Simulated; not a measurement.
**C: a line through a two-coordinate scan**

One line of a two-coordinate grid on C (P-3m1, No. 164; 4 atoms in the cell): lattice constant c is varied, at lattice constant a (and b) = 2.441 Å.

Computed with an electronic-structure code (DFT PBE+D3(BJ), scalar-relativistic, plane waves, PAW, unless a step's input says otherwise).

17 further runs of the same task are left out: 17 set aside as unsound or not needed. Runs told in other sessions of the task aren't counted.

## 1. The system as given

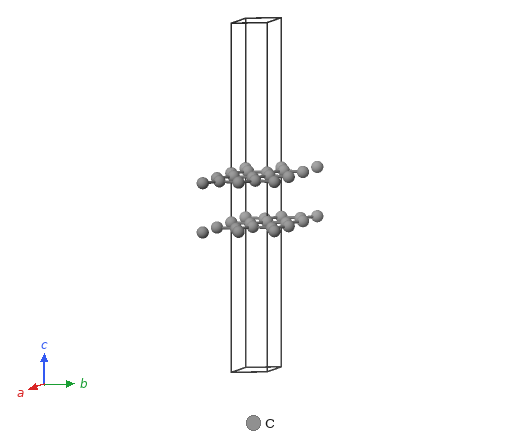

Start, viewed slightly off an axis; carbon grey. 3×2×1 cells are drawn. Atoms on the faces are drawn again on the opposite ones.

As a file:

```cif
data_structure
_symmetry_space_group_name_H-M 'P-3m1'
_symmetry_Int_Tables_number 164
_cell_length_a 2.4653
_cell_length_b 2.4653
_cell_length_c 24.1314
_cell_angle_alpha 90.000
_cell_angle_beta 90.000
_cell_angle_gamma 120.000
_cell_volume 127.02
loop_
_atom_site_label
_atom_site_type_symbol
_atom_site_symmetry_multiplicity
_atom_site_Wyckoff_symbol
_atom_site_fract_x
_atom_site_fract_y
_atom_site_fract_z
_atom_site_occupancy
C1 C 2 c 0.00000 0.00000 0.57052 1
C2 C 2 d 0.33333 0.66667 0.42946 1
```

It goes back to an entry of the Materials Project, which need not be the stable form.

It is the result of an earlier relaxation at this level (volume 31.75 Å³/atom; gap on the mesh: none (metal)).

## 2. The scan

The energy is mapped over the lattice constants a and c of the conventional cell.

First coordinate, lattice constant a (and b): 7 values from 2.391 to 2.539 Å. Second coordinate, lattice constant c: 7 values from 21.96 to 26.30 Å.

Nothing else is relaxed (fractional coordinates fixed). Energies count from the relaxed crystal. Points are written as (first, second).

## 3. Grid point (2.441 Å, 21.96 Å)

input.yaml reads:

```yaml
crystal:
  lattice:
    - [2.4407, 0.0, 0.0]
    - [-1.22035, 2.113708203, 0.0]
    - [0.0, 0.0, 21.9596]
  atoms:
    - { symbol: C, position: [0.0, 0.0, 0.5705184907] }
    - { symbol: C, position: [0.0, 0.0, 0.4294815093] }
    - { symbol: C, position: [0.3333333333, 0.6666666667, 0.4294635552] }
    - { symbol: C, position: [0.6666666667, 0.3333333333, 0.5705364448] }
basis:
  ecutwfc: 520.0
kpoints:
  mp_grid: { grid: [18, 18, 2] }
hamiltonian:
  xc: pbe
  pseudopotentials: { kind: paw, paw: { folder: soft_1 } }
  dispersion: d3bj
scf:
  occupations: { method: gaussian, width: 0.15 }
output:
  forces: true
  stress: true
  eigenvalues: true
```

The run is started by

```
> dft run input.yaml --threads 2 --pin off --max-ram 4096MiB --backend cpu --events-out ev --progress --plain --runs-dir out
```

Standard output, cut to the lines that bear on the results:

```text
Warning: RAYON_NUM_THREADS=2 ignored (pool sized by the plan → 2); use --threads N
[...]
Pseudopotentials: kind: paw
Pseudopotential: C, paw, valence charge 4, recommended cutoff 420 eV (normal), <dir>
Functional definition: PBE
[...]
Crystal: 4 atoms, lattice volume = 113.288 Å³
Basis set: ecut = 520 eV, 3099 PW (Γ), exchange–correlation on 40×40×360 points (8 copies of the dense FFT grid, shifted against one another)
Bands: 12, of which v1, the nominal top of the filled ones, is band 8 counted from 1 (7 counted from 0)
Symmetry: 12 space group operations
Space group: P-3m1 (ITA 164), of the structure as read, at distance tolerance 4.8e-5 Å
k-points: 74 of 648
[...]
SCF iter   1: F=—  HF=-1006.587230 eV  |F-HF|=—  |Δ(HF+E_count)|=         —  Δρ=7.42e-2  dr2=5.52e0  ethr=3.10e-3  ⟨swp⟩=7.0  Hψ=6471  notcnv=0
[...]
SCF iter   8: F=-1004.178504 eV  HF=-1004.178504 eV  |F-HF|=3.50e-8  |Δ(HF+E_count)|=   3.37e-7  Δρ=6.34e-6  dr2=5.07e-8  ethr=6.25e-10  ⟨swp⟩=10.4  Hψ=6610  notcnv=0
[...]
SCF converged after 8 iterations
Free energy (F): -1004.178504 eV
[...]
E sigma→0 (E₀):  -1004.177982 eV
Entropy (-TS):   -0.001045 eV (-0.261 meV/atom)
Fermi energy:    -0.730906 eV
[...]
--- Forces (eV/Å), atoms counted from 1 ---
  atom   1  C      0.00000000     0.00000000     0.07132745
  atom   2  C      0.00000000    -0.00000000    -0.07132745
  atom   3  C      0.00000000     0.00000000    -0.09456003
  atom   4  C     -0.00000000    -0.00000000     0.09456003
[...]
--- Stress (GPa, compression-positive) ---
        4.129049      -0.000000       0.000000
       -0.000000       4.129049      -0.000000
        0.000000       0.000000       0.722886
  P = ⅓ Tr σ = 2.9937 GPa (29.937 kbar)
--- Band table (eV; the first three rows and the last of 74) ---
  k-point 0: bands = ["-20.6133", "-20.3436", "-9.2128", "-7.8040", "-3.7326", "-3.7326", "-3.7131", "-3.7131", "2.6997", "3.0440", "3.7404", "4.5800"]
[...]
```

Run time: 9.1 s. Hardware: 2 threads of Arm Neoverse N1, shared host; peak memory 0.43 GiB.

On the map this point reads 12 meV/atom.

## 4. Changing settings: preconditioner kerker, ecutwfc left out

input.yaml, as its differences from that of step 3:

```diff
@@ -10,4 +10,2 @@
     - { symbol: C, position: [0.6666666667, 0.3333333333, 0.5705364448] }
-basis:
-  ecutwfc: 520.0
 kpoints:
@@ -20,5 +18,6 @@
   occupations: { method: gaussian, width: 0.15 }
+  mixing: { preconditioner: kerker }
 output:
   forces: true
+  eigenvalues: true
   stress: true
-  eigenvalues: true
```

The run is started by

```
> dft run input.yaml --threads 2 --pin off --max-ram 4096MiB --backend cpu --events-out ev --progress --plain --runs-dir out
```

Standard output, cut to the lines that bear on the results:

```text
Warning: RAYON_NUM_THREADS=2 ignored (pool sized by the plan → 2); use --threads N
[...]
[... 3 set-up lines as earlier in the session ...]
[...]
Crystal: 4 atoms, lattice volume = 113.288 Å³
Basis set: ecut = 420 eV, 2155 PW (Γ), exchange–correlation on 36×36×300 points (8 copies of the dense FFT grid, shifted against one another)
Bands: 12, of which v1, the nominal top of the filled ones, is band 8 counted from 1 (7 counted from 0)
[... 2 set-up lines as earlier in the session ...]
k-points: 74 of 648
[...]
SCF iter   1: F=—  HF=-1006.580209 eV  |F-HF|=—  |Δ(HF+E_count)|=         —  Δρ=7.41e-2  dr2=5.52e0  ethr=3.10e-3  ⟨swp⟩=7.0  Hψ=6492  notcnv=0
[...]
SCF converged after 21 iterations
an eigenvalue changed by more than its tolerance at an iteration that met the thresholds in force, so the SCF went on 2 times, its first undamped step at iteration 20: the last check found none over its tolerance
Free energy (F): -1004.172758 eV
[...]
E sigma→0 (E₀):  -1004.172235 eV
Entropy (-TS):   -0.001045 eV (-0.261 meV/atom)
Fermi energy:    -0.730874 eV
[...]
--- Forces (eV/Å), atoms counted from 1 ---
  atom   1  C     -0.00000000     0.00000000     0.07106772
  atom   2  C     -0.00000000    -0.00000000    -0.07106772
  atom   3  C     -0.00000000     0.00000000    -0.09401736
  atom   4  C     -0.00000000    -0.00000000     0.09401736
[...]
--- Stress (GPa, compression-positive) ---
        4.128440      -0.000000       0.000000
       -0.000000       4.128440       0.000000
        0.000000       0.000000       0.720981
  P = ⅓ Tr σ = 2.9926 GPa (29.926 kbar)
--- Band table (eV; the first three rows and the last of 74) ---
  k-point 0: bands = ["-20.6136", "-20.3438", "-9.2127", "-7.8041", "-3.7324", "-3.7324", "-3.7127", "-3.7127", "2.6974", "3.0405", "3.7020", "4.5506"]
[...]
```

Wall time 15 s (2 threads of Arm Neoverse N1, shared host); peak memory 0.37 GiB.

| run | ending | energy change | pressure (GPa) | gap (eV) | force (eV/Å) | cycles | time |
| --- | --- | --- | --- | --- | --- | --- | --- |
| step 3 | converged | 0 | 3.0 | 0.00 | 0.09 | 8 | 9.1 s |
| variant | converged | +1.4 meV/atom | 3.0 | 0.00 | 0.09 | 21 | 15 s |

Changing the mixing and cutoff moves the energy by +1.4 meV/atom. Mixing only sets the path, so the shift comes from the other change. Cost: 21 SCF cycles against 8, 15 s against 9.1 s.

## 5. The run at (2.441 Å, 22.68 Å)

input.yaml, as its differences from that of step 3:

```diff
@@ -4,3 +4,3 @@
     - [-1.22035, 2.113708203, 0.0]
-    - [0.0, 0.0, 21.9596]
+    - [0.0, 0.0, 22.6835]
   atoms:
@@ -24 +24,5 @@
   eigenvalues: true
+  write_density: true
+  write_potential: true
+  elf: true
+  volumetric_format: npy
```

The run is started by

```
> dft run input.yaml --threads 2 --pin off --max-ram 4096MiB --backend cpu --events-out ev --progress --plain --runs-dir out
```

Standard output, cut to the lines that bear on the results:

```text
[...]
SCF converged after 9 iterations
Free energy (F): -1004.191186 eV
[...]
E sigma→0 (E₀):  -1004.190664 eV
Entropy (-TS):   -0.001045 eV (-0.261 meV/atom)
Fermi energy:    -0.826104 eV
[...]
--- Forces (eV/Å), atoms counted from 1 ---
  atom   1  C     -0.00000000     0.00000000     0.03767339
  atom   2  C     -0.00000000    -0.00000000    -0.03767339
  atom   3  C     -0.00000000     0.00000000    -0.05063963
  atom   4  C      0.00000000    -0.00000000     0.05063963
[...]
--- Stress (GPa, compression-positive) ---
        4.014669      -0.000000       0.000000
       -0.000000       4.014669       0.000000
        0.000000       0.000000       0.384421
  P = ⅓ Tr σ = 2.8046 GPa (28.046 kbar)
--- Band table (eV; the first three rows and the last of 74) ---
  k-point 0: bands = ["-20.6857", "-20.4725", "-9.2257", "-8.0124", "-3.8339", "-3.8339", "-3.8197", "-3.8197", "2.5674", "2.9190", "3.5995", "4.3737"]
[...]
```

It took 14 s on 2 threads of Arm Neoverse N1, shared host; peak memory 0.45 GiB.

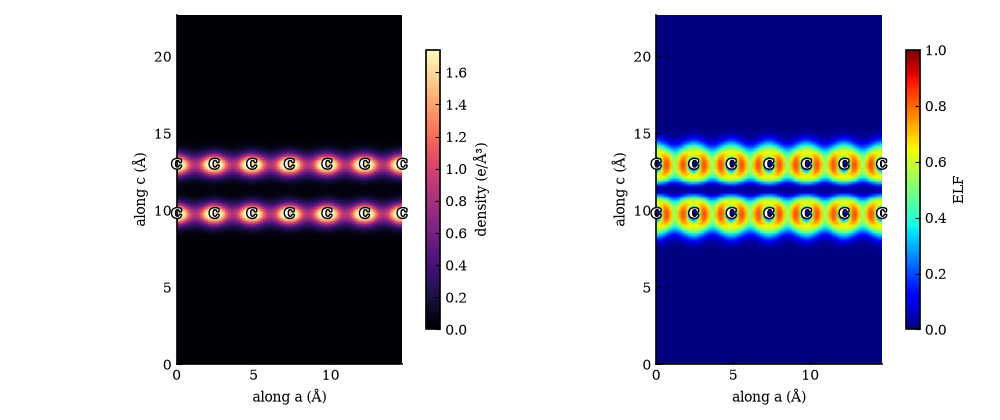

Density (left) and ELF (right) in a lattice plane of the grid's cell (edges 2.44 and 22.68 Å, at 0.000 of the third edge), which holds C. Only atoms in the plane are labelled; the density scale stops at 1.74 e/Å³. Both are smooth fields of the valence electrons: close to the nuclei they are not physical.

Outside the cores ELF peaks at 0.94 on the C–C line, 0.7 Å from C.

Energy on the map's scale: 9 meV/atom.

## 6. The run at (2.441 Å, 23.41 Å)

input.yaml, as its differences from that of step 5:

```diff
@@ -4,3 +4,3 @@
     - [-1.22035, 2.113708203, 0.0]
-    - [0.0, 0.0, 22.6835]
+    - [0.0, 0.0, 23.4075]
   atoms:
@@ -24,5 +24 @@
   eigenvalues: true
-  write_density: true
-  write_potential: true
-  elf: true
-  volumetric_format: npy
```

The run is started by

```
> dft run input.yaml --threads 2 --pin off --max-ram 4096MiB --backend cpu --events-out ev --progress --plain --runs-dir out
```

Standard output, cut to the lines that bear on the results:

```text
[...]
SCF converged after 9 iterations
Free energy (F): -1004.197222 eV
[...]
E sigma→0 (E₀):  -1004.196698 eV
Entropy (-TS):   -0.001048 eV (-0.262 meV/atom)
Fermi energy:    -0.918113 eV
[...]
--- Forces (eV/Å), atoms counted from 1 ---
  atom   1  C      0.00000000     0.00000000     0.01428856
  atom   2  C      0.00000000    -0.00000000    -0.01428856
  atom   3  C      0.00000000     0.00000000    -0.01992747
  atom   4  C      0.00000000    -0.00000000     0.01992747
[...]
--- Stress (GPa, compression-positive) ---
        3.904470      -0.000000      -0.000000
       -0.000000       3.904470       0.000000
        0.000000       0.000000       0.147720
  P = ⅓ Tr σ = 2.6522 GPa (26.522 kbar)
--- Band table (eV; the first three rows and the last of 74) ---
  k-point 0: bands = ["-20.7600", "-20.5918", "-9.2439", "-8.2011", "-3.9312", "-3.9312", "-3.9209", "-3.9209", "2.4415", "2.8023", "3.4659", "4.1834"]
[...]
```

Run time: 11 s. Hardware: 2 threads of Arm Neoverse N1, shared host; peak memory 0.44 GiB.

On the map this point reads 8 meV/atom.

## 7. Grid point (2.441 Å, 24.13 Å)

input.yaml, as its differences from that of step 6:

```diff
@@ -4,3 +4,3 @@
     - [-1.22035, 2.113708203, 0.0]
-    - [0.0, 0.0, 23.4075]
+    - [0.0, 0.0, 24.1314195352]
   atoms:
```

The run is started by

```
> dft run input.yaml --threads 2 --pin off --max-ram 4096MiB --backend cpu --events-out ev --progress --plain --runs-dir out
```

Standard output, cut to the lines that bear on the results:

```text
[...]
SCF converged after 9 iterations
Free energy (F): -1004.198666 eV
[...]
E sigma→0 (E₀):  -1004.198135 eV
Entropy (-TS):   -0.001062 eV (-0.265 meV/atom)
Fermi energy:    -1.006681 eV
[...]
--- Forces (eV/Å), atoms counted from 1 ---
  atom   1  C     -0.00000000     0.00000000    -0.00149521
  atom   2  C      0.00000000    -0.00000000     0.00149521
  atom   3  C      0.00000000     0.00000000     0.00118115
  atom   4  C      0.00000000    -0.00000000    -0.00118115
[...]
--- Stress (GPa, compression-positive) ---
        3.798249       0.000000       0.000000
        0.000000       3.798249       0.000000
        0.000000       0.000000      -0.013356
  P = ⅓ Tr σ = 2.5277 GPa (25.277 kbar)
--- Band table (eV; the first three rows and the last of 74) ---
  k-point 0: bands = ["-20.8349", "-20.7023", "-9.2668", "-8.3721", "-4.0241", "-4.0241", "-4.0166", "-4.0166", "2.3215", "2.6930", "3.3431", "4.0089"]
[...]
```

Run time: 11 s. Hardware: 2 threads of Arm Neoverse N1, shared host; peak memory 0.45 GiB.

Energy on the map's scale: 7 meV/atom.

## 8. Grid point (2.441 Å, 24.86 Å)

input.yaml, as its differences from that of step 7:

```diff
@@ -4,3 +4,3 @@
     - [-1.22035, 2.113708203, 0.0]
-    - [0.0, 0.0, 24.1314195352]
+    - [0.0, 0.0, 24.8554]
   atoms:
```

The run is started by

```
> dft run input.yaml --threads 2 --pin off --max-ram 4096MiB --backend cpu --events-out ev --progress --plain --runs-dir out
```

Standard output, cut to the lines that bear on the results:

```text
Warning: RAYON_NUM_THREADS=2 ignored (pool sized by the plan → 2); use --threads N
[...]
[... 3 set-up lines as earlier in the session ...]
[...]
Crystal: 4 atoms, lattice volume = 128.227 Å³
Basis set: ecut = 520 eV, 3483 PW (Γ), exchange–correlation on 40×40×384 points (8 copies of the dense FFT grid, shifted against one another)
Bands: 12, of which v1, the nominal top of the filled ones, is band 8 counted from 1 (7 counted from 0)
[... 1 set-up line as earlier in the session ...]
Space group: P-3m1 (ITA 164), of the structure as read, at distance tolerance 5.0e-5 Å
k-points: 74 of 648
[...]
SCF iter   1: F=—  HF=-1006.665586 eV  |F-HF|=—  |Δ(HF+E_count)|=         —  Δρ=6.98e-2  dr2=5.64e0  ethr=3.10e-3  ⟨swp⟩=7.3  Hψ=6536  notcnv=0
[...]
SCF iter   9: F=-1004.197034 eV  HF=-1004.197034 eV  |F-HF|=7.33e-10  |Δ(HF+E_count)|=   1.54e-8  Δρ=1.20e-6  dr2=3.33e-9  ethr=6.25e-10  ⟨swp⟩=7.2  Hψ=4019  notcnv=0
[...]
SCF converged after 9 iterations
Free energy (F): -1004.197034 eV
[...]
E sigma→0 (E₀):  -1004.196483 eV
Entropy (-TS):   -0.001103 eV (-0.276 meV/atom)
Fermi energy:    -1.091732 eV
[...]
--- Forces (eV/Å), atoms counted from 1 ---
  atom   1  C     -0.00000000     0.00000000    -0.01157257
  atom   2  C      0.00000000    -0.00000000     0.01157257
  atom   3  C      0.00000000     0.00000000     0.01525363
  atom   4  C     -0.00000000    -0.00000000    -0.01525363
[...]
--- Stress (GPa, compression-positive) ---
        3.695732      -0.000000      -0.000000
       -0.000000       3.695732       0.000000
        0.000000       0.000000      -0.119027
  P = ⅓ Tr σ = 2.4241 GPa (24.241 kbar)
--- Band table (eV; the first three rows and the last of 74) ---
  k-point 0: bands = ["-20.9093", "-20.8048", "-9.2940", "-8.5275", "-4.1127", "-4.1127", "-4.1073", "-4.1073", "2.2069", "2.5903", "3.2296", "3.8484"]
[...]
```

Wall time 9.6 s (2 threads of Arm Neoverse N1, shared host); peak memory 0.45 GiB.

Energy on the map's scale: 8 meV/atom.

## 9. Point (2.441 Å, 25.58 Å)

input.yaml, as its differences from that of step 8:

```diff
@@ -4,3 +4,3 @@
     - [-1.22035, 2.113708203, 0.0]
-    - [0.0, 0.0, 24.8554]
+    - [0.0, 0.0, 25.5793]
   atoms:
```

The run is started by

```
> dft run input.yaml --threads 2 --pin off --max-ram 4096MiB --backend cpu --events-out ev --progress --plain --runs-dir out
```

Standard output, cut to the lines that bear on the results:

```text
Warning: RAYON_NUM_THREADS=2 ignored (pool sized by the plan → 2); use --threads N
[...]
[... 3 set-up lines as earlier in the session ...]
[...]
Crystal: 4 atoms, lattice volume = 131.962 Å³
Basis set: ecut = 520 eV, 3569 PW (Γ), exchange–correlation on 40×40×384 points (8 copies of the dense FFT grid, shifted against one another)
Bands: 12, of which v1, the nominal top of the filled ones, is band 8 counted from 1 (7 counted from 0)
[... 1 set-up line as earlier in the session ...]
Space group: P-3m1 (ITA 164), of the structure as read, at distance tolerance 5.1e-5 Å
k-points: 74 of 648
[...]
SCF iter   1: F=—  HF=-1006.673502 eV  |F-HF|=—  |Δ(HF+E_count)|=         —  Δρ=6.88e-2  dr2=5.66e0  ethr=3.10e-3  ⟨swp⟩=7.3  Hψ=6541  notcnv=0
[...]
SCF iter   9: F=-1004.193429 eV  HF=-1004.193429 eV  |F-HF|=5.64e-9  |Δ(HF+E_count)|=   1.39e-8  Δρ=1.95e-6  dr2=9.04e-9  ethr=6.25e-10  ⟨swp⟩=6.7  Hψ=3931  notcnv=0
[...]
SCF converged after 9 iterations
Free energy (F): -1004.193429 eV
[...]
E sigma→0 (E₀):  -1004.192836 eV
Entropy (-TS):   -0.001186 eV (-0.296 meV/atom)
Fermi energy:    -1.173344 eV
[...]
--- Forces (eV/Å), atoms counted from 1 ---
  atom   1  C      0.00000000     0.00000000    -0.01749995
  atom   2  C     -0.00000000    -0.00000000     0.01749995
  atom   3  C      0.00000000     0.00000000     0.02429772
  atom   4  C     -0.00000000    -0.00000000    -0.02429772
[...]
--- Stress (GPa, compression-positive) ---
        3.596935      -0.000000       0.000000
       -0.000000       3.596935      -0.000000
        0.000000      -0.000000      -0.184679
  P = ⅓ Tr σ = 2.3364 GPa (23.364 kbar)
--- Band table (eV; the first three rows and the last of 74) ---
  k-point 0: bands = ["-20.9825", "-20.9003", "-9.3248", "-8.6690", "-4.1972", "-4.1972", "-4.1933", "-4.1933", "2.0972", "2.4936", "3.1235", "3.7002"]
[...]
```

It took 9.3 s on 2 threads of Arm Neoverse N1, shared host; peak memory 0.46 GiB.

On the map this point reads 9 meV/atom.

## 10. The run at (2.441 Å, 26.30 Å)

input.yaml, as its differences from that of step 9:

```diff
@@ -4,3 +4,3 @@
     - [-1.22035, 2.113708203, 0.0]
-    - [0.0, 0.0, 25.5793]
+    - [0.0, 0.0, 26.3032]
   atoms:
```

The run is started by

```
> dft run input.yaml --threads 2 --pin off --max-ram 4096MiB --backend cpu --events-out ev --progress --plain --runs-dir out
```

Standard output, cut to the lines that bear on the results:

```text
Warning: RAYON_NUM_THREADS=2 ignored (pool sized by the plan → 2); use --threads N
[...]
[... 3 set-up lines as earlier in the session ...]
[...]
Crystal: 4 atoms, lattice volume = 135.696 Å³
Basis set: ecut = 520 eV, 3703 PW (Γ), exchange–correlation on 40×40×400 points (8 copies of the dense FFT grid, shifted against one another)
Bands: 12, of which v1, the nominal top of the filled ones, is band 8 counted from 1 (7 counted from 0)
[... 2 set-up lines as earlier in the session ...]
k-points: 74 of 648
[...]
SCF iter   1: F=—  HF=-1006.678739 eV  |F-HF|=—  |Δ(HF+E_count)|=         —  Δρ=6.78e-2  dr2=5.67e0  ethr=3.10e-3  ⟨swp⟩=7.3  Hψ=6533  notcnv=0
[...]
SCF converged after 9 iterations
an eigenvalue changed by more than its tolerance at an iteration that met the thresholds in force, so the SCF went on 1 time: the last check found none over its tolerance
Free energy (F): -1004.188643 eV
[...]
E sigma→0 (E₀):  -1004.187991 eV
Entropy (-TS):   -0.001306 eV (-0.326 meV/atom)
Fermi energy:    -1.251688 eV
[...]
--- Forces (eV/Å), atoms counted from 1 ---
  atom   1  C      0.00000000     0.00000000    -0.02056182
  atom   2  C     -0.00000000    -0.00000000     0.02056182
  atom   3  C      0.00000000     0.00000000     0.02986927
  atom   4  C     -0.00000000    -0.00000000    -0.02986927
[...]
--- Stress (GPa, compression-positive) ---
        3.501906      -0.000000       0.000000
       -0.000000       3.501906       0.000000
       -0.000000       0.000000      -0.222051
  P = ⅓ Tr σ = 2.2606 GPa (22.606 kbar)
--- Band table (eV; the first three rows and the last of 74) ---
  k-point 0: bands = ["-21.0542", "-20.9895", "-9.3586", "-8.7983", "-4.2777", "-4.2777", "-4.2748", "-4.2748", "1.9920", "2.4024", "3.0242", "3.5628"]
[...]
```

Wall time 11 s (2 threads of Arm Neoverse N1, shared host); peak memory 0.47 GiB.

That is 10 meV/atom from the zero.

(Part 1 of 2 ends here.)
